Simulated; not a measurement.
**CH₄BO radical: single points with varied inputs**

How do the results and run time of CH₄BO radical respond when the settings are drawn wide?

Computed with an electronic-structure code, Gaussian basis. Level: the settings change from run to run.

### Step 1. The relaxed structure

The structure was relaxed beforehand with PBE0-D4 in a triple-zeta def2 set.

SMILES `CB[O]`, 7 atoms, charge 0, spin multiplicity 2.

Atoms are counted from 1 here; the program's logs count them from 0.

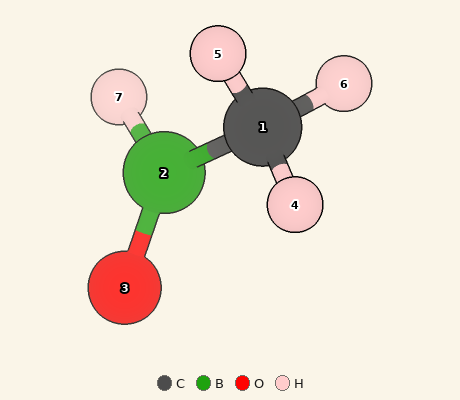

The structure; carbon dark grey, boron green, oxygen red, hydrogen pink; atoms are numbered from 1 in the order of the file.

### Step 2. PBE-QIDH/aug-pcseg-2

Set apart from the defaults: charge +1, multiplicity 1.

in.yaml reads:

```yaml
crystal:
  periodic: [false, false, false]
  atoms:
    - {symbol: C, position_ang: [-0.582345, 0.347918, -0.184612]}
    - {symbol: B, position_ang: [0.722677, -0.463734, 0.194474]}
    - {symbol: O, position_ang: [1.056880, -1.608296, -0.298101]}
    - {symbol: H, position_ang: [-1.192521, -0.166764, -0.925225]}
    - {symbol: H, position_ang: [-0.287036, 1.328336, -0.567013]}
    - {symbol: H, position_ang: [-1.167439, 0.515327, 0.723300]}
    - {symbol: H, position_ang: [1.511084, -0.020688, 1.011478]}
basis:
  gaussian: {orbitals: aug-pcseg-2}
total_charge: 1
hamiltonian: {xc: {name: PBE-QIDH}}
output: {forces: true}
```

On the command line:

```sh
dft run in.yaml --threads 2 --pin off --events-out ev --progress --plain --max-ram 20480MiB --backend cpu
```

Output:

```text
Functional definition: PBE-QIDH
  name "PBE-QIDH"
  cite "Brémond, Sancho-García, Pérez-Jiménez & Adamo, J. Chem. Phys. 141, 031101 (2014) doi:10.1063/1.4890314"
  cite "Perdew, Burke & Ernzerhof, Phys. Rev. Lett. 77, 3865 (1996) doi:10.1103/PhysRevLett.77.3865"
  parameter a = 3^(-1/3)
  parameter c = 1/3
  exchange = (1 - a)*pbe_x + a*exact_x
  correlation = (1 - c)*pbe_c + c*(mp2_os + mp2_ss)
1397 factors; integrals over basis functions are off by at most 9.7e-4 eV
mean field evaluation 1: about -3791.8102 eV, gradient 7.3e1 eV
mean field evaluation 2: about -3791.8102 eV, gradient 7.3e1 eV
mean field evaluation 4: about -3803.0555 eV, gradient 1.9e1 eV
mean field evaluation 8: about -3804.2353 eV, gradient 2.1e-1 eV
mean field evaluation 16: about -3804.2362 eV, gradient 1.7e-3 eV
mean field -3804.23620187 eV, -139.8031018148 hartree, gradient 6.0e-6 eV, S^2 0.000000; 0 other end points of the search recorded, 0 dependent functions left out; unrestricted orbitals would lower it
3 core orbitals not correlated: weight in the atoms' cores, before any rotation towards them, 1.000 or more for the frozen orbitals, at most 0.000 for the correlated occupied ones
reference -3804.23621377 eV, -139.8031022520 hartree; 8, 8 occupied and 219, 219 virtual orbitals, 1397 factors
second order -16.08901696 eV of doubles, -0.00000000 eV of singles
the calculation of the forces begins
Total energy: -3809.59921942 eV, -140.0001890745 hartree
Atom 0 at    -0.582345     0.347918    -0.184612 Å, force    -2.661893     2.240666    -0.404791 eV/Å
Atom 1 at     0.722677    -0.463734     0.194474 Å, force     1.664881    -5.383282    -2.253161 eV/Å
Atom 2 at     1.056880    -1.608296    -0.298101 Å, force    -0.921181     3.830156     1.782647 eV/Å
Atom 3 at    -1.192521    -0.166764    -0.925225 Å, force     0.612883    -0.554507     0.068784 eV/Å
Atom 4 at    -0.287036     1.328336    -0.567013 Å, force     0.570196    -0.244063     0.088632 eV/Å
Atom 5 at    -1.167439     0.515327     0.723300 Å, force     0.462805    -0.343295     0.246094 eV/Å
Atom 6 at     1.511084    -0.020688     1.011478 Å, force     0.272309     0.454325     0.471795 eV/Å
Dipole moment:    -0.102169     0.575330     0.292544 e Å
```

Run time: 23 s. Hardware: 2 threads, shared host; peak memory 0.8 GiB.

Largest force 6.069 eV/Å.

### Step 3. B3LYP/cc-pVTZ-DK

This run has multiplicity 4.

in.yaml: that of step 2 with these lines changed.

```diff
@@ -11,5 +11,5 @@
 basis:
-  gaussian: {orbitals: aug-pcseg-2}
-total_charge: 1
-hamiltonian: {xc: {name: PBE-QIDH}}
+  gaussian: {orbitals: cc-pVTZ-DK}
+magnetization: {spin_polarized: true, initial_magnetization: 3}
+hamiltonian: {xc: {name: B3LYP}}
 output: {forces: true}
```

Same command.

Output:

```text
Functional definition: B3LYP
  name "B3LYP"
  cite "Stephens, Devlin, Chabalowski & Frisch, J. Phys. Chem. 98, 11623 (1994) doi:10.1021/j100096a001"
  cite "Becke, Phys. Rev. A 38, 3098 (1988) doi:10.1103/PhysRevA.38.3098"
  cite "Lee, Yang & Parr, Phys. Rev. B 37, 785 (1988) doi:10.1103/PhysRevB.37.785"
  cite "Vosko, Wilk & Nusair, Can. J. Phys. 58, 1200 (1980) doi:10.1139/p80-159"
  parameter a0 = 0.2
  parameter ax = 0.72
  parameter ac = 0.81
  exchange = (1 - a0 - ax)*slater_x + ax*b88_x + a0*exact_x
  correlation = (1 - ac)*vwn_rpa_c + ac*lyp_c
785 factors; their error is unknown
mean field evaluation 1: about -3815.6662 eV, gradient 3.6e1 eV
mean field evaluation 2: about -3793.5899 eV, gradient 6.7e1 eV
mean field evaluation 4: about -3821.7648 eV, gradient 5.6e0 eV
mean field evaluation 8: about -3821.9936 eV, gradient 1.6e-1 eV
mean field evaluation 16: about -3821.9802 eV, gradient 5.6e-4 eV
mean field -3821.98022873 eV, -140.4551827744 hartree, gradient 2.1e-5 eV, S^2 3.757734; 4 other end points of the search recorded, 0 dependent functions left out
the calculation of the forces begins
reference -3821.98045013 eV, -140.4551909108 hartree; 13, 10 occupied and 133, 136 virtual orbitals, 785 factors
Total energy: -3821.98045013 eV, -140.4551909108 hartree
Relativity: scalar
Atom 0 at    -0.582345     0.347918    -0.184612 Å, force    -0.729242     1.149023     0.227299 eV/Å
Atom 1 at     0.722677    -0.463734     0.194474 Å, force    -1.272623     5.671830     2.699747 eV/Å
Atom 2 at     1.056880    -1.608296    -0.298101 Å, force     2.115858    -7.232129    -3.108909 eV/Å
Atom 3 at    -1.192521    -0.166764    -0.925225 Å, force     0.224496    -0.206723     0.022859 eV/Å
Atom 4 at    -0.287036     1.328336    -0.567013 Å, force    -0.166280     0.107034    -0.092523 eV/Å
Atom 5 at    -1.167439     0.515327     0.723300 Å, force    -0.200903     0.075827    -0.042696 eV/Å
Atom 6 at     1.511084    -0.020688     1.011478 Å, force     0.028694     0.435137     0.294223 eV/Å
Dipole moment:    -0.142717     0.070359    -0.052880 e Å
```

Wall time 6.5 s (2 threads, shared host).

Largest force 8.151 eV/Å, dipole 0.81 D, ⟨S²⟩ 3.758.

### Step 4. wB97M-V/6-31++G**

in.yaml: that of step 3 with these lines changed.

```diff
@@ -11,5 +11,5 @@
 basis:
-  gaussian: {orbitals: cc-pVTZ-DK}
-magnetization: {spin_polarized: true, initial_magnetization: 3}
-hamiltonian: {xc: {name: B3LYP}}
+  gaussian: {orbitals: "6-31++G**"}
+magnetization: {spin_polarized: true, initial_magnetization: 1}
+hamiltonian: {xc: {name: wB97M-V}}
 output: {forces: true}
```

The command is unchanged.

Output:

```text
Functional definition: wB97M-V
  name "wB97M-V"
  cite "Mardirossian & Head-Gordon, J. Chem. Phys. 144, 214110 (2016) doi:10.1063/1.4952647"
  cite "Becke, J. Chem. Phys. 107, 8554 (1997) doi:10.1063/1.475007"
  cite "Vydrov & Van Voorhis, J. Chem. Phys. 133, 244103 (2010) doi:10.1063/1.3521275"
  # Of w^i u^j: cxij and so on, Table III.
  parameter omega = 0.3/bohr
  parameter cx = 0.15
  parameter cx01 = 1.007
  parameter cx10 = 0.259
  parameter css00 = 0.443
  parameter css04 = -1.437
  parameter css10 = -4.535
  parameter css20 = -3.390
  parameter css43 = 4.278
  parameter cos00 = 1.000
  parameter cos10 = 1.358
  parameter cos20 = 2.924
  parameter cos21 = -8.812
  parameter cos60 = -1.390
  parameter cos61 = 9.142
  parameter b = 6.0
  parameter c = 0.01
  gx(w, u) = 1 - cx + cx01*u + cx10*w
  gss(w, u) = css00 + css04*u^4 + css10*w + css20*w^2 + css43*w^4*u^3
  gos(w, u) = cos00 + cos10*w + (cos20 + cos21*u)*w^2 + (cos60 + cos61*u)*w^6
  exchange = spin_sum(e_x_unif_sr(omega)*gx(b97_w, b97_u_x)) + cx*exact_x_sr(omega) + exact_x_lr(omega)
  correlation = spin_sum(e_c_pw_mod_same_spin*gss(b97_w, b97_u_same))
      + integral(e_c_pw_mod_opposite_spin*gos(b97_w_opposite, b97_u_opposite)) + vv10(b, c)
727 factors; integrals over basis functions are off by at most 7.8e-4 eV
205 factors; integrals over basis functions are off by at most 1.8e-5 eV
mean field evaluation 1: about -3817.7865 eV, gradient 3.6e1 eV
mean field evaluation 2: about -3816.6168 eV, gradient 4.3e1 eV
mean field evaluation 4: about -3823.4458 eV, gradient 2.9e0 eV
mean field evaluation 8: about -3823.6210 eV, gradient 1.4e-1 eV
mean field evaluation 16: about -3823.6216 eV, gradient 9.1e-4 eV
mean field -3823.62160288 eV, -140.5155021621 hartree, gradient 3.6e-5 eV, S^2 0.756841; 0 other end points of the search recorded, 0 dependent functions left out
the calculation of the forces begins
reference -3823.62168698 eV, -140.5155052525 hartree; 12, 11 occupied and 69, 70 virtual orbitals, 727 factors
Total energy: -3823.62168698 eV, -140.5155052525 hartree
Atom 0 at    -0.582345     0.347918    -0.184612 Å, force    -0.048292     0.018812    -0.021506 eV/Å
Atom 1 at     0.722677    -0.463734     0.194474 Å, force     0.039509     0.326413     0.233732 eV/Å
Atom 2 at     1.056880    -1.608296    -0.298101 Å, force     0.094008    -0.326133    -0.141605 eV/Å
Atom 3 at    -1.192521    -0.166764    -0.925225 Å, force    -0.047006    -0.020256    -0.044845 eV/Å
Atom 4 at    -0.287036     1.328336    -0.567013 Å, force     0.006872     0.043429    -0.023923 eV/Å
Atom 5 at    -1.167439     0.515327     0.723300 Å, force    -0.034014     0.005499     0.036195 eV/Å
Atom 6 at     1.511084    -0.020688     1.011478 Å, force    -0.011076    -0.047764    -0.038048 eV/Å
Dipole moment:    -0.197508     0.363600     0.094174 e Å
```

Run time: 9.1 s. Hardware: 2 threads, shared host.

Largest force 0.403 eV/Å, dipole 2.04 D, ⟨S²⟩ 0.757.

### Step 5. BHLYP/aug-pcseg-2

This run has relativity set to scalar.

in.yaml: that of step 4 with these lines changed.

```diff
@@ -11,5 +11,4 @@
 basis:
-  gaussian: {orbitals: "6-31++G**"}
+  gaussian: {orbitals: aug-pcseg-2}
 magnetization: {spin_polarized: true, initial_magnetization: 1}
-hamiltonian: {xc: {name: wB97M-V}}
-output: {forces: true}
+hamiltonian: {xc: {name: BHLYP}, pseudopotentials: {relativity: scalar}}
```

Launched as before.

Output:

```text
Functional definition: BHLYP
  name "BHLYP"
  cite "Becke, J. Chem. Phys. 98, 1372 (1993) doi:10.1063/1.464304"
  cite "Becke, Phys. Rev. A 38, 3098 (1988) doi:10.1103/PhysRevA.38.3098"
  cite "Lee, Yang & Parr, Phys. Rev. B 37, 785 (1988) doi:10.1103/PhysRevB.37.785"
  parameter a = 0.5
  exchange = (1 - a)*b88_x + a*exact_x
  correlation = lyp_c
926 factors; their error is unknown
mean field evaluation 1: about -3820.5966 eV, gradient 3.7e1 eV
mean field evaluation 2: about -3819.4518 eV, gradient 4.3e1 eV
mean field evaluation 4: about -3826.5477 eV, gradient 3.6e0 eV
mean field evaluation 8: about -3826.6720 eV, gradient 1.4e-1 eV
mean field evaluation 16: about -3826.6849 eV, gradient 5.0e-4 eV
mean field -3826.68488770 eV, -140.6280758029 hartree, gradient 4.1e-5 eV, S^2 0.760225; 0 other end points of the search recorded, 0 dependent functions left out
reference -3826.68506248 eV, -140.6280822260 hartree; 12, 11 occupied and 218, 219 virtual orbitals, 926 factors
Total energy: -3826.68506248 eV, -140.6280822260 hartree
Relativity: scalar
```

Run time: 13 s. Hardware: 2 threads, shared host; peak memory 0.58 GiB.

⟨S²⟩ 0.760.

### Step 6. B2PLYP/def2-SVP

This run has atoms shaken by 0.15 Å, a point charge of 2.00 e beside it, high accuracy.

in.yaml reads:

```yaml
crystal:
  periodic: [false, false, false]
  atoms:
    - {symbol: C, position_ang: [-0.456951, 0.048654, -0.126430]}
    - {symbol: B, position_ang: [0.582704, -0.474021, -0.084933]}
    - {symbol: O, position_ang: [1.232327, -1.612851, -0.277736]}
    - {symbol: H, position_ang: [-1.171638, -0.185922, -1.056688]}
    - {symbol: H, position_ang: [-0.116109, 1.176119, -0.467558]}
    - {symbol: H, position_ang: [-1.092416, 0.464606, 0.669646]}
    - {symbol: H, position_ang: [1.477682, -0.316343, 1.091419]}
basis:
  gaussian: {orbitals: def2-SVP, point_charges: [{charge: 2.00, position_ang: [5.500, -0.440, -0.059]}]}
magnetization: {spin_polarized: true, initial_magnetization: 1}
hamiltonian: {xc: {name: B2PLYP}}
accuracy: high
```

Same command.

Output:

```text
Functional definition: B2PLYP
  name "B2PLYP"
  cite "Grimme, J. Chem. Phys. 124, 034108 (2006) doi:10.1063/1.2148954"
  cite "Becke, Phys. Rev. A 38, 3098 (1988) doi:10.1103/PhysRevA.38.3098"
  cite "Lee, Yang & Parr, Phys. Rev. B 37, 785 (1988) doi:10.1103/PhysRevB.37.785"
  parameter a = 0.53
  parameter c = 0.27
  exchange = (1 - a)*b88_x + a*exact_x
  correlation = (1 - c)*lyp_c + c*(mp2_os + mp2_ss)
1462 factors; integrals over basis functions are off by at most 3.2e-9 eV
mean field evaluation 1: about -3802.6448 eV, gradient 3.8e1 eV
mean field evaluation 2: about -3802.7050 eV, gradient 3.8e1 eV
mean field evaluation 4: about -3809.4743 eV, gradient 8.9e0 eV
mean field evaluation 8: about -3809.9536 eV, gradient 5.7e-1 eV
mean field evaluation 16: about -3809.9649 eV, gradient 3.9e-3 eV
mean field evaluation 32: about -3809.9649 eV, gradient 1.6e-7 eV
mean field -3809.96485905 eV, -140.0136260832 hartree, gradient 7.3e-8 eV, S^2 0.771249; 0 other end points of the search recorded, 0 dependent functions left out
3 core orbitals not correlated: weight in the atoms' cores, before any rotation towards them, 1.000 or more for the frozen orbitals, at most 0.000 for the correlated occupied ones
reference -3809.96488059 eV, -140.0136268748 hartree; 9, 8 occupied and 50, 51 virtual orbitals, 1462 factors
second order -13.66903726 eV of doubles, -0.00000000 eV of singles
Total energy: -3813.65552065 eV, -140.1492553953 hartree
```

It took 5.6 s on 2 threads, shared host.

⟨S²⟩ 0.771.

(Continued in part 2 of 2.)

Hardware used for the timed runs behind this: 2 threads (processor not recorded), plus one NVIDIA H100 GPU for one of the runs. Some GPUs were shared, and the program was a development build.
